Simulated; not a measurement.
**CaH2S2 (model structure) sheet: optical absorption**

Wanted: the polarisability per area and the absorbance of a CaH2S2 (model structure) sheet. The structure is a model built here, which may or may not match a known phase.

Method: DFT, PBE, plane-wave PAW, default files, scalar-relativistic, independent-particle optical response without local fields.

## Step 1: The structure

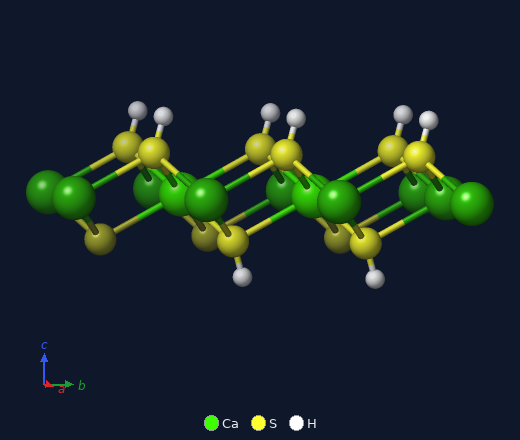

Start, viewed from the side, with the c axis up; calcium green, sulfur yellow, hydrogen white. 1×2×1 cells are drawn. Some periodic images of atoms are drawn too.

The cell holds 5 atoms: 1 Ca, 2 S and 2 H. Cell: a = 4.323 Å, b = 4.323 Å, c = 33.654 Å, α = 90.0°, β = 90.0°, γ = 59.2°. All O replaced by S in a single layer of CaH2O2. Vacuum lies along c. The height across the vacuum is the one that the program set for its solve, not the one typed.

Structure file:

```cif
data_structure
_symmetry_space_group_name_H-M 'P 1'
_symmetry_Int_Tables_number 1
_cell_length_a 4.3226
_cell_length_b 4.3226
_cell_length_c 33.6539
_cell_angle_alpha 90.000
_cell_angle_beta 90.000
_cell_angle_gamma 59.240
_cell_volume 540.35
loop_
_atom_site_label
_atom_site_type_symbol
_atom_site_fract_x
_atom_site_fract_y
_atom_site_fract_z
_atom_site_occupancy
Ca1 Ca 0.32933 0.33209 0.29924 1
S2 S 0.00000 0.00000 0.33971 1
S3 S 0.66142 0.66142 0.25877 1
H4 H 0.91172 0.08851 0.37244 1
H5 H 0.57292 0.74970 0.22604 1
```

## Step 2: Relaxation

The structure was built or cut out here, so it is relaxed before any spectrum is computed.

This step: DFT, PBE, plane-wave PAW, default files, scalar-relativistic, relaxation.

File input.yaml:

```yaml
crystal:
  lattice:
    - [4.32261163, 0.0, 0.0]
    - [2.21079506, 3.71447931, 0.0]
    - [0.0, 0.0, 20.14121473]
  atoms:
    - { symbol: Ca, position: [0.32933318, 0.33209018, 0.5] }
    - { symbol: S, position: [0.0, 0.0, 0.56762502] }
    - { symbol: S, position: [0.66142336, 0.66142336, 0.43237498] }
    - { symbol: H, position: [0.91172372, 0.08850572, 0.62230956] }
    - { symbol: H, position: [0.57291764, 0.74969964, 0.37769044] }
  periodic: [true, true, false]
kpoints:
  mp_grid: { grid: [7, 7, 1] }
scf:
  occupations: { method: fermi_dirac, width: 0.05 }
hamiltonian:
  xc: pbe
  pseudopotentials: { kind: paw }
output:
  forces: true
  stress: true
relax:
  f_tol: 0.02
  max_steps: 50
  cell: {}
```

Run with:

```sh
> dft run input.yaml --threads 4 --pin off --max-ram 8192MiB --backend cpu --events-out ev --progress --plain --runs-dir out
```

Numbers of over 12 decimals in the logs are rounded to 6 here.

Output:

```text
Warning: crystal.periodic: the lattice vector that does not repeat stood 0.000° off the slab's normal, 20.141 Å along it as the deck builds it. The run solves the slab on a vector along the normal, 33.654 Å long, with every atom where it was (on the deck's vector they left 15.21 Å outside them, and the widest stretch free of ions among them is 1.36 Å). A fractional position that the run reports is one of the run's ce [...]
crystal.periodic: the lattice vector that does not repeat stood 0.000° off the slab's normal, 20.141 Å along it as the deck builds it. The run solves the slab on a vector along the normal, 33.654 Å long, with every atom where it was (on the deck's vector they left 15.21 Å outside them, and the widest stretch free of ions among them is 1.36 Å). A fractional position that the run reports is one of the run's cell, which [...]
Engine: dft, x86_64-unknown-linux-gnu
Pseudopotentials: kind: paw
Pseudopotential: Ca, paw, valence charge 10, recommended cutoff 420 eV (normal), Ca.paw
Pseudopotential: S, paw, valence charge 6, recommended cutoff 420 eV (normal), S.paw
Pseudopotential: H, paw, valence charge 1, recommended cutoff 420 eV (normal), H.paw
Functional definition: PBE
  parameter kappa = 0.804
  parameter beta = 0.066725
  exchange = pbe_x(kappa = kappa, mu = beta*pi^2/3)
  correlation = pbe_c(beta = beta)
Crystal: 5 atoms, lattice volume = 540.355 Å³
Basis set: ecut = 420 eV, 10555 PW (Γ), exchange–correlation on 60×60×450 points (8 copies of the dense FFT grid, shifted against one another)
Bands: 17, of which v1, the nominal top of the filled ones, is band 12 counted from 1 (11 counted from 0)
Symmetry: 2 space group operations
Space group: C2 (ITA 5), of the structure as read, at distance tolerance 8.1e-5 Å
k-points: 16 of 49 (time reversal used)
Non-local potential: Ca, projectors of the file, l = 0: 3, l = 1: 2, l = 2: 2
Non-local potential: S, projectors of the file, l = 0: 2, l = 1: 2, l = 2: 2
Non-local potential: H, projectors of the file, l = 0: 2, l = 1: 1
PAW form: soft (Blöchl's): semilocal exchange-correlation on the pseudo side does not see the compensation charge
PAW one-centre angular grid: Ca, 110 points (default); XC on 64 Gauss nodes
PAW one-centre angular grid: S, 110 points (default); XC on 64 Gauss nodes
PAW one-centre angular grid: H, 110 points (default); XC on 64 Gauss nodes
Initial density: superposition of atomic densities (neutral atoms: chi_scale 0, normalization atom), corrected by the library's trained network
Initial wavefunctions: pseudopotential atomic-orbital guess
Functional: x = pbe(κ = 0.804, μ = 0.219515), c = pbe(β = 0.066725)
SCF iter   1: F=—  HF=-3655.987890 eV  |F-HF|=—  |Δ(HF+E_count)|=         —  Δρ=9.89e-4  dr2=1.65e-2  ethr=1.77e-3  ⟨swp⟩=17.4  Hψ=3326  notcnv=0
preconditioner: auto → none  [insulator: Δε(μ)=4.044 eV  Ē_g=10.034 eV  σ=0.050 eV  W_gap=1.00  n_scr=16 (ndim 8)  ℏωp=6.4 eV  f_vac=0.793  D(μ)=0.00/eV (n_scr^D=0)  ε∞_Penn≈1.4]
SCF iter   2: F=—  HF=-3655.992495 eV  |F-HF|=—  |Δ(HF+E_count)|=   4.61e-3  Δρ=6.43e-4  dr2=8.23e-3  ethr=6.87e-5  ⟨swp⟩=3.6  Hψ=614  notcnv=0  defer=16
SCF iter   3: F=—  HF=-3655.991172 eV  |F-HF|=—  |Δ(HF+E_count)|=   1.32e-3  Δρ=2.58e-4  dr2=9.45e-4  ethr=3.43e-5  ⟨swp⟩=2.2  Hψ=427  notcnv=0  defer=16
SCF iter   4: F=—  HF=-3655.991983 eV  |F-HF|=—  |Δ(HF+E_count)|=   8.11e-4  Δρ=8.37e-5  dr2=1.40e-4  ethr=3.94e-6  ⟨swp⟩=2.1  Hψ=396  notcnv=0  defer=16
SCF iter   5: F=—  HF=-3655.992067 eV  |F-HF|=—  |Δ(HF+E_count)|=   8.42e-5  Δρ=2.53e-5  dr2=1.58e-5  ethr=5.85e-7  ⟨swp⟩=2.3  Hψ=366  notcnv=0  defer=16
SCF iter   6: F=—  HF=-3655.991963 eV  |F-HF|=—  |Δ(HF+E_count)|=   1.04e-4  Δρ=7.18e-6  dr2=4.68e-7  ethr=6.57e-8  ⟨swp⟩=2.3  Hψ=415  notcnv=0  defer=16
SCF iter   7: F=-3655.991963 eV  HF=-3655.991963 eV  |F-HF|=2.33e-9  |Δ(HF+E_count)|=   5.02e-8  Δρ=1.41e-6  dr2=1.08e-8  ethr=4.17e-10  ⟨swp⟩=6.1  Hψ=1143  notcnv=0
SCF 1 converged in 7 iterations: F = -3655.991963 eV  dr2 = 1.08e-8
  greatest PAW one-centre occupation: 0.995 electrons in one spin orbital (limit 2), on the Ca atom at site 0 (counted from 0), in its partial waves of l = 0
relax step   1: F+E_penalty+E_count = -3655.99196344 eV  Δ(F+E_penalty+E_count) = +0.000e0 eV  max|allowed force component| = 7.277e0 eV/Å  Δτ_max = 0.0000 Å  P = +1.463 N/m  Ω = 540.355 Å³  fix = [c, alpha, beta]  reactions: c +0.000 N/m; alpha +0.000, beta +0.000 N/m/rad  (7 SCF iters, dr2 threshold 1.00e-7 eV, accepted)
Crystal: 5 atoms, lattice volume = 545.723 Å³
Basis set: ecut = 420 eV, 10703 PW (Γ), exchange–correlation on 60×60×450 points (8 copies of the dense FFT grid, shifted against one another)
Initial density: handed on by an earlier stage of this run
Initial wavefunctions: those handed on with the density
iter 1 solved again at ethr=1.09e-3 eV; its pass at ethr=3.10e-3 eV (dr2=2.62e-1 eV) is discarded
SCF iter   1: F=—  HF=-3657.163829 eV  |F-HF|=—  |Δ(HF+E_count)|=         —  Δρ=9.13e-3  dr2=2.64e-1  ethr=1.09e-3  ⟨swp⟩=1.1  Hψ=2311  notcnv=0
preconditioner: auto → none  [insulator: Δε(μ)=3.762 eV  Ē_g=9.559 eV  σ=0.050 eV  W_gap=1.00  n_scr=16 (ndim 8)  ℏωp=6.4 eV  f_vac=0.788  D(μ)=0.00/eV (n_scr^D=0)  ε∞_Penn≈1.4]
SCF iter   2: F=—  HF=-3657.120130 eV  |F-HF|=—  |Δ(HF+E_count)|=   4.37e-2  Δρ=4.00e-3  dr2=4.67e-2  ethr=1.09e-3  ⟨swp⟩=2.9  Hψ=507  notcnv=0
SCF iter   3: F=—  HF=-3657.119551 eV  |F-HF|=—  |Δ(HF+E_count)|=   5.79e-4  Δρ=1.55e-3  dr2=1.32e-2  ethr=1.95e-4  ⟨swp⟩=3.5  Hψ=561  notcnv=0
SCF iter   4: F=—  HF=-3657.118143 eV  |F-HF|=—  |Δ(HF+E_count)|=   1.41e-3  Δρ=3.89e-4  dr2=1.09e-3  ethr=5.50e-5  ⟨swp⟩=2.7  Hψ=527  notcnv=0  defer=2
SCF iter   5: F=—  HF=-3657.117988 eV  |F-HF|=—  |Δ(HF+E_count)|=   1.54e-4  Δρ=1.06e-4  dr2=4.04e-5  ethr=4.55e-6  ⟨swp⟩=2.1  Hψ=405  notcnv=0  defer=2
SCF iter   6: F=—  HF=-3657.117914 eV  |F-HF|=—  |Δ(HF+E_count)|=   7.38e-5  Δρ=1.87e-5  dr2=1.26e-6  ethr=1.68e-7  ⟨swp⟩=2.6  Hψ=432  notcnv=0  defer=2
SCF iter   7: F=-3657.117915 eV  HF=-3657.117915 eV  |F-HF|=2.21e-8  |Δ(HF+E_count)|=   9.83e-7  Δρ=3.59e-6  dr2=6.70e-8  ethr=2.08e-9  ⟨swp⟩=5.8  Hψ=1042  notcnv=0
SCF 2 converged in 7 iterations: F = -3657.117915 eV  dr2 = 6.70e-8
relax step   2: F+E_penalty+E_count = -3657.11791531 eV  Δ(F+E_penalty+E_count) = -1.126e0 eV  max|allowed force component| = 1.881e0 eV/Å  Δτ_max = 0.1944 Å  P = +0.735 N/m  Ω = 545.723 Å³  energy of the carried Pulay correction = -3.974e-4 eV  fix = [c, alpha, beta]  reactions: c +0.000 N/m; alpha -0.000, beta -0.000 N/m/rad  (7 SCF iters, dr2 threshold 5.00e-7 eV, accepted)
[...]
SCF iter   2: F=—  HF=-3657.119597 eV  |F-HF|=—  |Δ(HF+E_count)|=   3.17e-2  Δρ=3.25e-3  dr2=3.40e-2  ethr=8.23e-4  ⟨swp⟩=3.1  Hψ=501  notcnv=0
SCF iter   3: F=—  HF=-3657.120934 eV  |F-HF|=—  |Δ(HF+E_count)|=   1.34e-3  Δρ=1.19e-3  dr2=1.18e-2  ethr=1.42e-4  ⟨swp⟩=3.8  Hψ=629  notcnv=0  defer=2
SCF iter   4: F=—  HF=-3657.119245 eV  |F-HF|=—  |Δ(HF+E_count)|=   1.69e-3  Δρ=3.66e-4  dr2=1.05e-3  ethr=4.91e-5  ⟨swp⟩=2.1  Hψ=450  notcnv=0  defer=2
SCF iter   5: F=—  HF=-3657.119115 eV  |F-HF|=—  |Δ(HF+E_count)|=   1.30e-4  Δρ=1.10e-4  dr2=4.76e-5  ethr=4.38e-6  ⟨swp⟩=2.2  Hψ=374  notcnv=0  defer=2
SCF iter   6: F=—  HF=-3657.119033 eV  |F-HF|=—  |Δ(HF+E_count)|=   8.12e-5  Δρ=1.91e-5  dr2=1.42e-6  ethr=1.98e-7  ⟨swp⟩=2.8  Hψ=481  notcnv=0  defer=2
SCF iter   7: F=-3657.119034 eV  HF=-3657.119034 eV  |F-HF|=1.84e-8  |Δ(HF+E_count)|=   7.87e-7  Δρ=3.73e-6  dr2=8.04e-8  ethr=2.08e-9  ⟨swp⟩=5.9  Hψ=1063  notcnv=0
SCF 3 converged in 7 iterations: F = -3657.119034 eV  dr2 = 8.04e-8
relax step   3: F+E_penalty+E_count = -3657.11903417 eV  Δ(F+E_penalty+E_count) = -1.119e-3 eV  max|allowed force component| = 1.527e0 eV/Å  Δτ_max = 0.1959 Å  P = +0.719 N/m  Ω = 549.805 Å³  energy of the carried Pulay correction = -6.970e-4 eV  fix = [c, alpha, beta]  reactions: c +0.000 N/m; alpha -0.000, beta -0.000 N/m/rad  (7 SCF iters, dr2 threshold 5.00e-7 eV, accepted)
[...]
relax step   4: F+E_penalty+E_count = -3657.23569864 eV  Δ(F+E_penalty+E_count) = -1.167e-1 eV  max|allowed force component| = 2.087e-1 eV/Å  Δτ_max = 0.1171 Å  P = +0.697 N/m  Ω = 547.944 Å³  energy of the carried Pulay correction = -5.607e-4 eV  fix = [c, alpha, beta]  reactions: c +0.000 N/m; alpha -0.000, beta -0.000 N/m/rad  (6 SCF iters, dr2 threshold 5.00e-7 eV, accepted)
[...]
relax step   5: F+E_penalty+E_count = -3657.24082387 eV  Δ(F+E_penalty+E_count) = -5.125e-3 eV  max|allowed force component| = 1.175e-1 eV/Å  Δτ_max = 0.0178 Å  P = +0.628 N/m  Ω = 549.189 Å³  energy of the carried Pulay correction = -6.520e-4 eV  fix = [c, alpha, beta]  reactions: c +0.000 N/m; alpha -0.000, beta -0.000 N/m/rad  (5 SCF iters, dr2 threshold 5.00e-7 eV, accepted)
[...]
relax step   6: F+E_penalty+E_count = -3657.24653008 eV  Δ(F+E_penalty+E_count) = -5.706e-3 eV  max|allowed force component| = 1.333e-1 eV/Å  Δτ_max = 0.0214 Å  P = +0.457 N/m  Ω = 552.832 Å³  energy of the carried Pulay correction = -9.177e-4 eV  fix = [c, alpha, beta]  reactions: c +0.000 N/m; alpha -0.000, beta -0.000 N/m/rad  (5 SCF iters, dr2 threshold 5.00e-7 eV, accepted)
[...]
relax step   7: F+E_penalty+E_count = -3657.25351106 eV  Δ(F+E_penalty+E_count) = -6.981e-3 eV  max|allowed force component| = 7.750e-3 eV/Å  Δτ_max = 0.0305 Å  P = +0.081 N/m  Ω = 564.559 Å³  energy of the carried Pulay correction = -1.761e-3 eV  fix = [c, alpha, beta]  reactions: c +0.000 N/m; alpha +0.000, beta +0.000 N/m/rad  (6 SCF iters, dr2 threshold 5.00e-7 eV, accepted)
[...]
relax step   8: F+E_penalty+E_count = -3657.25377647 eV  Δ(F+E_penalty+E_count) = -2.654e-4 eV  max|allowed force component| = 1.101e-3 eV/Å  Δτ_max = 0.0074 Å  P = +0.016 N/m  Ω = 566.858 Å³  energy of the carried Pulay correction = -1.925e-3 eV  fix = [c, alpha, beta]  reactions: c +0.000 N/m; alpha +0.000, beta +0.000 N/m/rad  (6 SCF iters, dr2 threshold 1.75e-8 eV, accepted)
Initial wavefunctions: pseudopotential atomic-orbital guess (no wavefunctions were taken with the density)
iter 1 solved again at ethr=3.24e-6 eV; its pass at ethr=3.10e-3 eV (dr2=7.76e-4 eV) is discarded
SCF iter   1: F=—  HF=-3657.253753 eV  |F-HF|=—  |Δ(HF+E_count)|=         —  Δρ=6.38e-5  dr2=1.39e-6  ethr=3.24e-6  ⟨swp⟩=4.5  Hψ=3805  notcnv=0
eigensolver tolerance schedule: the retry pair's looser diagonalisation over-reported the residual by 559.06 of it (diagonalisation noise at 1.40 of the residual, at the tolerance the schedule requests for it); recorded, not acted on — ethr = c·dr2/N_el stays at c = 1.0e-1
preconditioner: auto → none  [insulator: Δε(μ)=3.830 eV  Ē_g=9.475 eV  σ=0.050 eV  W_gap=1.00  n_scr=16 (ndim 8)  ℏωp=6.2 eV  f_vac=0.789  D(μ)=0.00/eV (n_scr^D=0)  ε∞_Penn≈1.4]
SCF iter   2: F=—  HF=-3657.254853 eV  |F-HF|=—  |Δ(HF+E_count)|=   1.10e-3  Δρ=3.19e-5  dr2=3.93e-7  ethr=5.78e-9  ⟨swp⟩=3.3  Hψ=607  notcnv=0
SCF iter   3: F=—  HF=-3657.255349 eV  |F-HF|=—  |Δ(HF+E_count)|=   4.96e-4  Δρ=1.02e-5  dr2=2.42e-7  ethr=1.64e-9  ⟨swp⟩=2.2  Hψ=408  notcnv=0
SCF iter   4: F=—  HF=-3657.255432 eV  |F-HF|=—  |Δ(HF+E_count)|=   8.27e-5  Δρ=8.93e-7  dr2=2.62e-9  ethr=1.01e-9  ⟨swp⟩=2.0  Hψ=367  notcnv=0
SCF iter   5: F=—  HF=-3657.255433 eV  |F-HF|=—  |Δ(HF+E_count)|=   1.42e-6  Δρ=2.36e-7  dr2=1.49e-10  ethr=1.09e-11  ⟨swp⟩=3.5  Hψ=591  notcnv=0
SCF iter   6: F=-3657.255433 eV  HF=-3657.255433 eV  |F-HF|=3.23e-9  |Δ(HF+E_count)|=   4.41e-8  Δρ=3.43e-8  dr2=5.08e-12  ethr=1.00e-12  ⟨swp⟩=7.9  Hψ=1422  notcnv=0
SCF 9 converged in 6 iterations: F = -3657.255433 eV  dr2 = 5.08e-12
relax step   9: F+E_penalty+E_count = -3657.25543303 eV  Δ(F+E_penalty+E_count) = -1.657e-3 eV  max|allowed force component| = 1.340e-3 eV/Å  Δτ_max = 0.0000 Å  P = +0.016 N/m  Ω = 566.858 Å³  fix = [c, alpha, beta]  reactions: c +0.000 N/m; alpha +0.000, beta +0.000 N/m/rad  stress off target by 4.35e-2 N/m on what of the cell is left free  SCF on the basis re-selected at this cell (its energy is not comparable with the rows above)  (6 SCF iters)
basis re-selected at this cell: Δ(F+E_penalty+E_count) = -1.657e-3 eV, ΔP = -0.000 N/m vs the last step (what re-selecting the basis moved, of the pressure what is left beyond the Pulay correction that the steps carried, after the strain that the cell walked since its last selection, with what the two solves' SCF thresholds leave and, on support functions, any second-order correction that the steps lacked; it is no m [...]
SCF converged after 6 iterations
Free energy (F): -3657.255433 eV
Harris-Foulkes:  -3657.255433 eV  (|F-HF|=3.23e-9)
Internal energy: -3657.255433 eV  (E = F + TS)
E sigma→0 (E₀):  -3657.255433 eV
Fermi energy:    -3.261675 eV
--- Per-component energies (eV) ---
  E_band       = -395.343820
  E_kinetic    = 518.427863
  E_local      = -22622.202931  (includes V_loc(G=0)·N_el)
  E_nonlocal   = 123.250342
  E_hartree    = 11015.119121
  E_xc         = -349.637527
  E_vxc        = -369.306374  (∫ρ·V_xc dr)
  E_paw        = -2060.090483  (= ΣΔE_a)
  E_vpaw       = -75.748536  (= ΣTr[D̂ρ^β])
  E_aug_tail   = -0.002372  (compensation charges beyond the density's cutoff)
  E_ewald      = 9717.880554
  E_smearing   = -0.000000  (= −TS)
  E_closure    = 0.000000  (closes the sum)
  Σ components = -3657.255433   (vs F -3657.255433, Δ=0.00e0)
--- Forces (eV/Å), atoms counted from 1 ---
  atom   1  Ca    -0.00011644     0.00020481    -0.00000000
  atom   2  S     -0.00112827    -0.00052965     0.00101601
  atom   3  S      0.00103219     0.00069865    -0.00101601
  atom   4  H     -0.00013045    -0.00032151    -0.00133998
  atom   5  H      0.00034300    -0.00005234     0.00133998
  max |Σ_I F_I| component: 4.34e-8 eV/Å
--- 2D stress c σ (N/m, compression-positive) ---
        0.001180      -0.024076      -0.000000
       -0.024076       0.029840       0.000000
       -0.000000       0.000000      -0.000000
  P = ½ c Tr σ = 0.0155 N/m
--- Relaxed structure (8 steps of the walk, 8 accepted, 1 SCFs on fresh bases) ---
  F+E_penalty+E_count = -3657.25543303 eV   max|allowed force component| = 1.340e-3 eV/Å   (the final SCF, on the basis selected at the relaxed cell)
  cell:  # Å, volume = 566.8582 Å³
    - [4.418526, -0.014885, 0]
    - [2.247060, 3.804512, 0]
    - [0, 0, 33.653852]
  atoms:
    - { symbol: Ca, position: [0.295174, 0.366249, 0.299241] }
    - { symbol: S, position: [-0.037040, 0.034085, 0.338240] }
    - { symbol: S, position: [0.627339, 0.698464, 0.260242] }
    - { symbol: H, position: [0.961255, 0.032753, 0.378334] }
    - { symbol: H, position: [0.628671, 0.700169, 0.220148] }
```

It took 23 s on 4 threads of Intel Xeon Platinum 8375C at 2.90GHz (Ice Lake), shared host; peak memory 0.81 GiB.

With the open boundary the program solves in a cell lengthened to 33.7 Å along the normal; volumes below are of that cell.

Step by step:

| step | energy less that of the first step (eV) | largest force component (eV/Å) | volume (Å³) |
| --- | --- | --- | --- |
| 1 | 0.0000 | 7.2773 | 540.35 |
| 2 | -1.1260 | 1.8811 | 545.72 |
| 3 | -1.1271 | 1.5268 | 549.80 |
| 4 | -1.2437 | 0.2087 | 547.94 |
| 5 | -1.2489 | 0.1175 | 549.19 |
| 6 | -1.2546 | 0.1333 | 552.83 |
| 7 | -1.2615 | 0.0077 | 564.56 |
| 8 | -1.2618 | 0.0011 | 566.86 |
| 9* | -1.2635 | 0.0013 | 566.86 |

Relaxation steps marked * repeat the geometry before them on a plane-wave basis chosen anew for their cell, so energy and pressure can jump there.

Forces are held to the 2 operations that the run works with; a distortion that breaks them can't arise in this run.

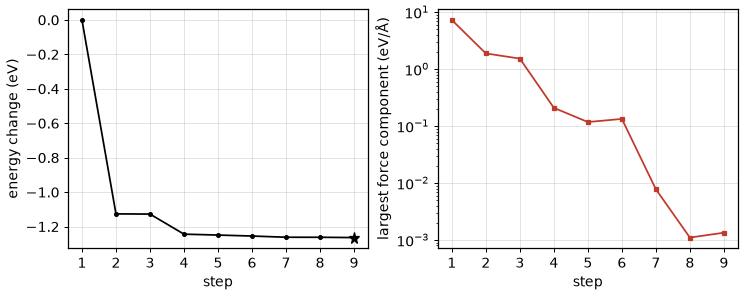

Energy and largest force along the relaxation. Stars mark steps on a basis chosen anew.

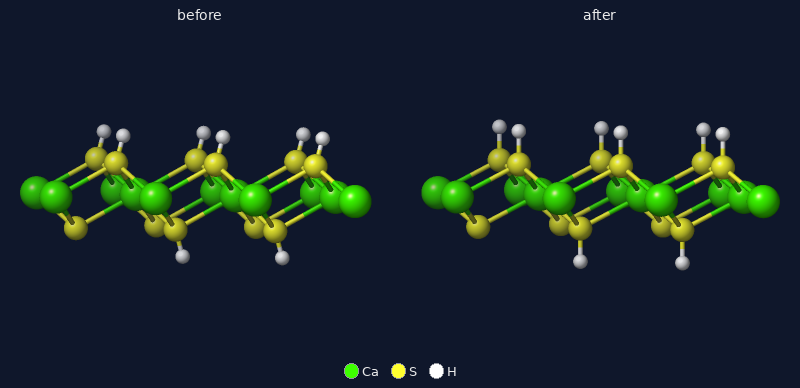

Before and after, at one scale.

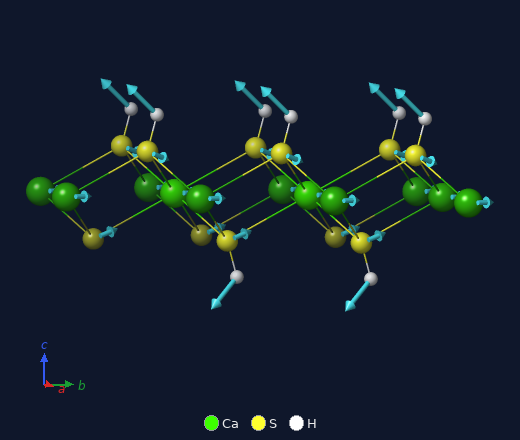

Displacements in the relaxation, exaggerated, measured against the changing cell; the longest in the cell stands for 0.31 Å. 1×2×1 cells are drawn. Some periodic images of atoms are drawn too.

| cell as run | before | after | change |
| --- | --- | --- | --- |
| a (Å) | 4.323 | 4.419 | +2.2 % |
| b (Å) | 4.323 | 4.419 | +2.2 % |
| γ (°) | 59.24 | 59.63 | +0.7 % |

The atoms that moved most (Å, along periodic axes as changes of fractional coordinates times the final cell, across vacuum about the mean position):

| atom | dx | dy | dz | length |
| --- | --- | --- | --- | --- |
| H5 | 0.135 | -0.189 | -0.198 | 0.306 |
| H4 | 0.094 | -0.213 | 0.198 | 0.306 |
| S3 | -0.067 | 0.141 | 0.050 | 0.164 |
| S2 | -0.087 | 0.130 | -0.050 | 0.164 |
| Ca1 | -0.074 | 0.130 | 0.000 | 0.150 |

The relaxation ends with a largest force component of 0.0013 eV/Å.

(Part 1 of 2 ends here.)

[Logs are printed without paths, hosts, clocks, repeated set-up lines and the standing remarks that a program may print on its own settings, such as how far it seeks lower states.]

[Hosts, paths, dates, database ids (printed as entryN), source tags and the programs' standing remarks are cut or masked in the printed files.]
